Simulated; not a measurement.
# C₂H₂BF: a few dozen steps of dynamics

What does C₂H₂BF do in its first 100 fs with a Nosé-Hoover thermostat, with the temperature set to 300 K?

Method: r2SCAN/6-31G*; program: unnamed code, Gaussian basis.

## 1. The relaxed structure

An earlier PBE0-D4 in a triple-zeta def2 set relaxation fixed the geometry.

6 atoms, charge 0, spin multiplicity 1.

Atoms are counted from 1 here; the program's logs count them from 0.

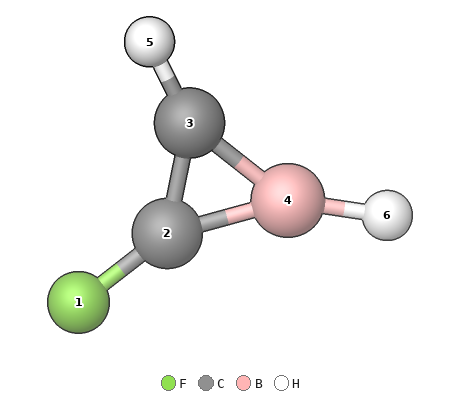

The geometry (fluorine green, carbon grey, boron pink, hydrogen white); atoms are numbered from 1 in the order of the file.

## 2. Dynamics

The input, in.yaml:

```yaml
crystal:
  periodic: [false, false, false]
  atoms:
    - {symbol: F, position_ang: [-0.466749, -1.909638, 0.597739]}
    - {symbol: C, position_ang: [-0.243094, -0.671099, 0.232050]}
    - {symbol: C, position_ang: [0.748344, 0.061567, -0.278068]}
    - {symbol: B, position_ang: [-0.547483, 0.736440, 0.007430]}
    - {symbol: H, position_ang: [1.773224, 0.012451, -0.617036]}
    - {symbol: H, position_ang: [-1.222141, 1.706081, 0.011685]}
basis:
  gaussian: {orbitals: "6-31G*"}
hamiltonian: {xc: {name: r2SCAN}}
md: {timestep: 2 fs, n_steps: 50, ensemble: nvt_nose_hoover, temperature: 300, initial_velocities: maxwell_boltzmann, seed: 851}
```

Run with:

```console
dft run in.yaml --threads 2 --pin off --events-out ev --progress --plain --max-ram 4352MiB
```

The log of the run:

```text
Functional definition: r2SCAN
  name "r2SCAN"
  cite "Furness, Kaplan, Ning, Perdew & Sun, J. Phys. Chem. Lett. 11, 8208 (2020) doi:10.1021/acs.jpclett.0c02405"
  cite "Furness, Kaplan, Ning, Perdew & Sun, J. Phys. Chem. Lett. 11, 9248 (2020) doi:10.1021/acs.jpclett.0c03077"
  parent r2scan
  parameter k0 = 0.174
  parameter k1 = 0.065
  parameter a1 = 4.9479
  exchange = r2scan_x(k0 = k0, k1 = k1, a1 = a1)
  correlation = r2scan_c
679 factors; their error is unknown
mean field evaluation 1: about -5491.0324 eV, gradient 3.8e1 eV
mean field evaluation 2: about -5489.4119 eV, gradient 4.4e1 eV
mean field evaluation 4: about -5494.5078 eV, gradient 2.0e0 eV
mean field evaluation 8: about -5494.5201 eV, gradient 4.3e-2 eV
mean field evaluation 16: about -5494.4645 eV, gradient 4.0e-5 eV
mean field -5494.46450806 eV, -201.9178463896 hartree, gradient 3.9e-5 eV, S^2 0.000000; 0 other end points of the search recorded, 0 dependent functions left out
the calculation of the forces begins
reference -5494.46451309 eV, -201.9178465741 hartree; 14, 14 occupied and 50, 50 virtual orbitals, 679 factors
md step     0: t =     0.00 fs  T =   300.0 K  F+E_penalty+E_count = -5494.46450806 eV  E_kin = 0.155112 eV  conserved = -5494.30939607 eV  (26 SCF iters)
these checks for a lower state are left out or cut short: starts, cluster_reference, orbital_swaps, neighbouring_geometries, increment
679 factors; their error is unknown
mean field -5494.40209484 eV, -201.9155527457 hartree, gradient 1.8e-5 eV, S^2 0.000000; 0 other end points of the search recorded, 0 dependent functions left out
the calculation of the forces begins
reference -5494.40209986 eV, -201.9155529302 hartree; 14, 14 occupied and 50, 50 virtual orbitals, 679 factors
md step     1: t =     2.00 fs  T =   201.8 K  F+E_penalty+E_count = -5494.40209484 eV  E_kin = 0.104363 eV  conserved = -5494.29773547 eV  (29 SCF iters)
these checks for a lower state are left out or cut short: starts, cluster_reference, orbital_swaps, neighbouring_geometries, increment
679 factors; their error is unknown
mean field -5494.36600259 eV, -201.9142263800 hartree, gradient 1.8e-5 eV, S^2 0.000000; 0 other end points of the search recorded, 0 dependent functions left out
the calculation of the forces begins
reference -5494.36600759 eV, -201.9142265638 hartree; 14, 14 occupied and 50, 50 virtual orbitals, 679 factors
md step     2: t =     4.00 fs  T =   139.1 K  F+E_penalty+E_count = -5494.36600259 eV  E_kin = 0.071944 eV  conserved = -5494.29408505 eV  (30 SCF iters)
[... from here on, the SCF cycles and remarks between the steps are left out ...]
md step     3: t =     6.00 fs  T =   191.5 K  F+E_penalty+E_count = -5494.40606685 eV  E_kin = 0.099023 eV  conserved = -5494.30712938 eV  (29 SCF iters)
md step     4: t =     8.00 fs  T =   120.4 K  F+E_penalty+E_count = -5494.35980175 eV  E_kin = 0.062261 eV  conserved = -5494.29770576 eV  (29 SCF iters)
md step     5: t =    10.00 fs  T =    96.2 K  F+E_penalty+E_count = -5494.34705882 eV  E_kin = 0.049745 eV  conserved = -5494.29755997 eV  (30 SCF iters)
md step     6: t =    12.00 fs  T =   136.7 K  F+E_penalty+E_count = -5494.37553276 eV  E_kin = 0.070693 eV  conserved = -5494.30520795 eV  (30 SCF iters)
md step     7: t =    14.00 fs  T =    85.1 K  F+E_penalty+E_count = -5494.33817124 eV  E_kin = 0.044003 eV  conserved = -5494.29467580 eV  (29 SCF iters)
md step     8: t =    16.00 fs  T =   133.7 K  F+E_penalty+E_count = -5494.36551562 eV  E_kin = 0.069125 eV  conserved = -5494.29707007 eV  (29 SCF iters)
md step     9: t =    18.00 fs  T =   226.1 K  F+E_penalty+E_count = -5494.42348719 eV  E_kin = 0.116921 eV  conserved = -5494.30756888 eV  (30 SCF iters)
md step    10: t =    20.00 fs  T =   184.5 K  F+E_penalty+E_count = -5494.38853413 eV  E_kin = 0.095418 eV  conserved = -5494.29451211 eV  (29 SCF iters)
md step    11: t =    22.00 fs  T =   199.9 K  F+E_penalty+E_count = -5494.40383138 eV  E_kin = 0.103377 eV  conserved = -5494.30224933 eV  (30 SCF iters)
md step    12: t =    24.00 fs  T =   191.9 K  F+E_penalty+E_count = -5494.40039698 eV  E_kin = 0.099207 eV  conserved = -5494.30342128 eV  (29 SCF iters)
md step    13: t =    26.00 fs  T =   110.1 K  F+E_penalty+E_count = -5494.34843871 eV  E_kin = 0.056915 eV  conserved = -5494.29411507 eV  (30 SCF iters)
md step    14: t =    28.00 fs  T =   140.8 K  F+E_penalty+E_count = -5494.37023927 eV  E_kin = 0.072802 eV  conserved = -5494.30036229 eV  (30 SCF iters)
md step    15: t =    30.00 fs  T =   145.4 K  F+E_penalty+E_count = -5494.37859776 eV  E_kin = 0.075201 eV  conserved = -5494.30673531 eV  (30 SCF iters)
md step    16: t =    32.00 fs  T =    70.6 K  F+E_penalty+E_count = -5494.32140332 eV  E_kin = 0.036501 eV  conserved = -5494.28857694 eV  (29 SCF iters)
md step    17: t =    34.00 fs  T =   169.2 K  F+E_penalty+E_count = -5494.38944582 eV  E_kin = 0.087497 eV  conserved = -5494.30603923 eV  (46 SCF iters)
md step    18: t =    36.00 fs  T =   203.8 K  F+E_penalty+E_count = -5494.40218595 eV  E_kin = 0.105365 eV  conserved = -5494.30159438 eV  (31 SCF iters)
md step    19: t =    38.00 fs  T =   184.1 K  F+E_penalty+E_count = -5494.38419570 eV  E_kin = 0.095188 eV  conserved = -5494.29452205 eV  (29 SCF iters)
md step    20: t =    40.00 fs  T =   260.4 K  F+E_penalty+E_count = -5494.43203163 eV  E_kin = 0.134659 eV  conserved = -5494.30377586 eV  (29 SCF iters)
md step    21: t =    42.00 fs  T =   241.6 K  F+E_penalty+E_count = -5494.42134332 eV  E_kin = 0.124910 eV  conserved = -5494.30386367 eV  (29 SCF iters)
md step    22: t =    44.00 fs  T =   181.4 K  F+E_penalty+E_count = -5494.37724882 eV  E_kin = 0.093806 eV  conserved = -5494.29176244 eV  (29 SCF iters)
md step    23: t =    46.00 fs  T =   222.8 K  F+E_penalty+E_count = -5494.41381139 eV  E_kin = 0.115173 eV  conserved = -5494.30784588 eV  (29 SCF iters)
md step    24: t =    48.00 fs  T =   131.0 K  F+E_penalty+E_count = -5494.35431570 eV  E_kin = 0.067711 eV  conserved = -5494.29661618 eV  (29 SCF iters)
md step    25: t =    50.00 fs  T =    77.1 K  F+E_penalty+E_count = -5494.32269032 eV  E_kin = 0.039872 eV  conserved = -5494.29332942 eV  (29 SCF iters)
md step    26: t =    52.00 fs  T =   141.9 K  F+E_penalty+E_count = -5494.36662020 eV  E_kin = 0.073349 eV  conserved = -5494.30434785 eV  (30 SCF iters)
md step    27: t =    54.00 fs  T =   118.7 K  F+E_penalty+E_count = -5494.34711443 eV  E_kin = 0.061386 eV  conserved = -5494.29751214 eV  (29 SCF iters)
md step    28: t =    56.00 fs  T =   150.0 K  F+E_penalty+E_count = -5494.36167061 eV  E_kin = 0.077553 eV  conserved = -5494.29667021 eV  (30 SCF iters)
md step    29: t =    58.00 fs  T =   222.0 K  F+E_penalty+E_count = -5494.40875651 eV  E_kin = 0.114805 eV  conserved = -5494.30761568 eV  (30 SCF iters)
md step    30: t =    60.00 fs  T =   141.0 K  F+E_penalty+E_count = -5494.35124055 eV  E_kin = 0.072902 eV  conserved = -5494.29311853 eV  (31 SCF iters)
md step    31: t =    62.00 fs  T =   172.1 K  F+E_penalty+E_count = -5494.36894463 eV  E_kin = 0.089005 eV  conserved = -5494.29572400 eV  (30 SCF iters)
md step    32: t =    64.00 fs  T =   257.1 K  F+E_penalty+E_count = -5494.42495623 eV  E_kin = 0.132918 eV  conserved = -5494.30924854 eV  (29 SCF iters)
md step    33: t =    66.00 fs  T =   175.6 K  F+E_penalty+E_count = -5494.36311678 eV  E_kin = 0.090798 eV  conserved = -5494.29099674 eV  (29 SCF iters)
md step    34: t =    68.00 fs  T =   184.9 K  F+E_penalty+E_count = -5494.37887209 eV  E_kin = 0.095623 eV  conserved = -5494.30318993 eV  (29 SCF iters)
md step    35: t =    70.00 fs  T =   164.5 K  F+E_penalty+E_count = -5494.36501256 eV  E_kin = 0.085058 eV  conserved = -5494.30115938 eV  (30 SCF iters)
md step    36: t =    72.00 fs  T =    85.3 K  F+E_penalty+E_count = -5494.31322669 eV  E_kin = 0.044092 eV  conserved = -5494.29127383 eV  (29 SCF iters)
md step    37: t =    74.00 fs  T =   161.5 K  F+E_penalty+E_count = -5494.35842275 eV  E_kin = 0.083483 eV  conserved = -5494.29804754 eV  (29 SCF iters)
md step    38: t =    76.00 fs  T =   233.2 K  F+E_penalty+E_count = -5494.40282350 eV  E_kin = 0.120583 eV  conserved = -5494.30694562 eV  (30 SCF iters)
md step    39: t =    78.00 fs  T =   195.1 K  F+E_penalty+E_count = -5494.36216808 eV  E_kin = 0.100885 eV  conserved = -5494.28776041 eV  (29 SCF iters)
md step    40: t =    80.00 fs  T =   281.1 K  F+E_penalty+E_count = -5494.42365584 eV  E_kin = 0.145341 eV  conserved = -5494.30680855 eV  (29 SCF iters)
md step    41: t =    82.00 fs  T =   259.6 K  F+E_penalty+E_count = -5494.40267696 eV  E_kin = 0.134243 eV  conserved = -5494.29924663 eV  (29 SCF iters)
md step    42: t =    84.00 fs  T =   199.1 K  F+E_penalty+E_count = -5494.36236666 eV  E_kin = 0.102943 eV  conserved = -5494.29223301 eV  (29 SCF iters)
md step    43: t =    86.00 fs  T =   252.9 K  F+E_penalty+E_count = -5494.39958173 eV  E_kin = 0.130734 eV  conserved = -5494.30366588 eV  (29 SCF iters)
md step    44: t =    88.00 fs  T =   184.4 K  F+E_penalty+E_count = -5494.36038706 eV  E_kin = 0.095350 eV  conserved = -5494.30183076 eV  (30 SCF iters)
md step    45: t =    90.00 fs  T =    94.1 K  F+E_penalty+E_count = -5494.29737819 eV  E_kin = 0.048634 eV  conserved = -5494.28682594 eV  (29 SCF iters)
md step    46: t =    92.00 fs  T =   179.0 K  F+E_penalty+E_count = -5494.35962729 eV  E_kin = 0.092548 eV  conserved = -5494.30646754 eV  (29 SCF iters)
md step    47: t =    94.00 fs  T =   137.5 K  F+E_penalty+E_count = -5494.32517402 eV  E_kin = 0.071113 eV  conserved = -5494.29500149 eV  (30 SCF iters)
md step    48: t =    96.00 fs  T =   122.4 K  F+E_penalty+E_count = -5494.31258669 eV  E_kin = 0.063285 eV  conserved = -5494.29155154 eV  (30 SCF iters)
md step    49: t =    98.00 fs  T =   216.6 K  F+E_penalty+E_count = -5494.37162592 eV  E_kin = 0.111990 eV  conserved = -5494.30363949 eV  (46 SCF iters)
these checks for a lower state are left out or cut short: starts, cluster_reference, orbital_swaps, neighbouring_geometries, increment
679 factors; their error is unknown
mean field evaluation 416: about -5494.3496 eV, gradient 2.1e-5 eV
mean field -5494.34960633 eV, -201.9136238288 hartree, gradient 2.2e-5 eV, S^2 0.000000; 0 other end points of the search recorded, 0 dependent functions left out
the calculation of the forces begins
reference -5494.34961130 eV, -201.9136240112 hartree; 14, 14 occupied and 50, 50 virtual orbitals, 679 factors
679 factors; their error is unknown
mean field -5494.34960633 eV, -201.9136238288 hartree, gradient 2.2e-5 eV, S^2 0.000000; 1 other end points of the search recorded, 0 dependent functions left out
the calculation of the forces begins
reference -5494.34961130 eV, -201.9136240112 hartree; 14, 14 occupied and 50, 50 virtual orbitals, 679 factors
md step    50: t =   100.00 fs  T =   195.7 K  F+E_penalty+E_count = -5494.34960633 eV  E_kin = 0.101190 eV  conserved = -5494.29458752 eV  (46 SCF iters)
Total energy: -5494.34961130 eV, -201.9136240112 hartree
Atom 0 at    -0.449295    -1.940426     0.612745 Å, force    -0.081993     1.018083    -0.226340 eV/Å
Atom 1 at    -0.271639    -0.655560     0.212947 Å, force    -0.740330    -1.275246     0.321349 eV/Å
Atom 2 at     0.734018     0.044843    -0.285644 Å, force     0.981861     1.016195    -0.160341 eV/Å
Atom 3 at    -0.541328     0.787200    -0.013646 Å, force     0.941868    -1.971555     0.275113 eV/Å
Atom 4 at     1.804200     0.034124    -0.498354 Å, force    -0.226543    -0.142254    -0.173208 eV/Å
Atom 5 at    -1.137258     1.734449     0.154102 Å, force    -0.874862     1.354777    -0.036573 eV/Å
Dipole moment:     0.182180     0.123090    -0.077882 e Å
```

Wall time 24 s (2 threads of AMD EPYC 9R45, shared host).

## 3. The trajectory

Every 4 steps, with energies from the start:

```csv
time (fs),T (K),potential (meV),conserved (meV),B4–H6 (Å)
0.0,300,0.0,0.00,1.181
8.0,120,104.7,11.69,1.133
16.0,134,99.0,12.33,1.248
24.0,192,64.1,5.98,1.216
32.0,71,143.1,20.82,1.124
40.0,260,32.5,5.62,1.217
48.0,131,110.2,12.78,1.246
56.0,150,102.8,12.73,1.132
64.0,257,39.6,0.15,1.179
72.0,85,151.3,18.12,1.264
80.0,281,40.9,2.59,1.162
88.0,184,104.1,7.56,1.148
96.0,122,151.9,17.84,1.259
```

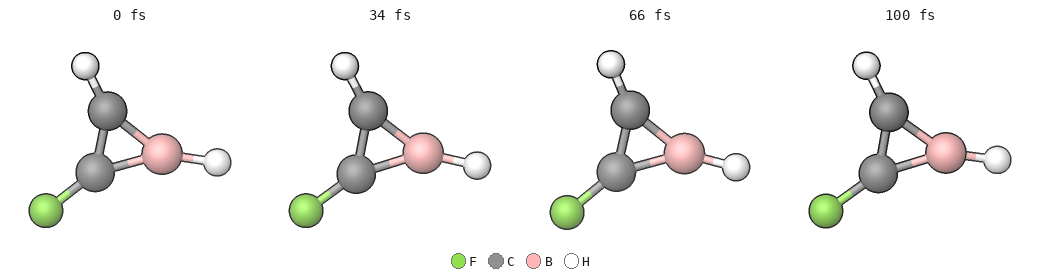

Four frames; sticks are those of the first frame.

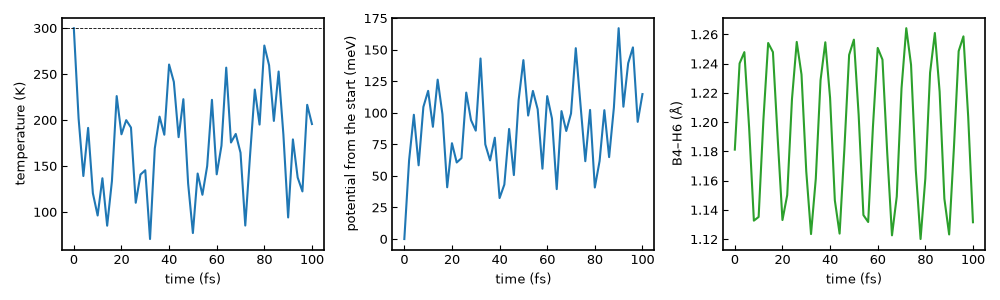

Temperature (the set value dashed), potential energy and the bond that swings most.

Positions (Å) and forces (eV/Å) at 100.0 fs:

```xyz
6

F    -0.449   -1.940    0.613   -0.082    1.018   -0.226
C    -0.272   -0.656    0.213   -0.740   -1.275    0.321
C     0.734    0.045   -0.286    0.982    1.016   -0.160
B    -0.541    0.787   -0.014    0.942   -1.972    0.275
H     1.804    0.034   -0.498   -0.227   -0.142   -0.173
H    -1.137    1.734    0.154   -0.875    1.355   -0.037
```

## 4. Results

| quantity | value |
| --- | --- |
| length | 50 steps of 2.0 fs |
| temperature, first and last frame | 300, 196 K |
| temperature, second half | mean 177 K, from 77 to 281 K |
| swing of the potential | 167 meV |
| largest change of the conserved energy | 22.57 meV |
| range of B4–H6 | 1.120 to 1.264 Å |

The temperature starts at 300 K and ranges from 71 to 300 K; in so small a system it swings widely. The conserved energy moves by 22.57 meV, 13.5 % of the potential's swing: the step is long for the fastest motion. B4–H6 swings most, by 0.14 Å; no bond breaks. A run of 100 fs gives no averages.
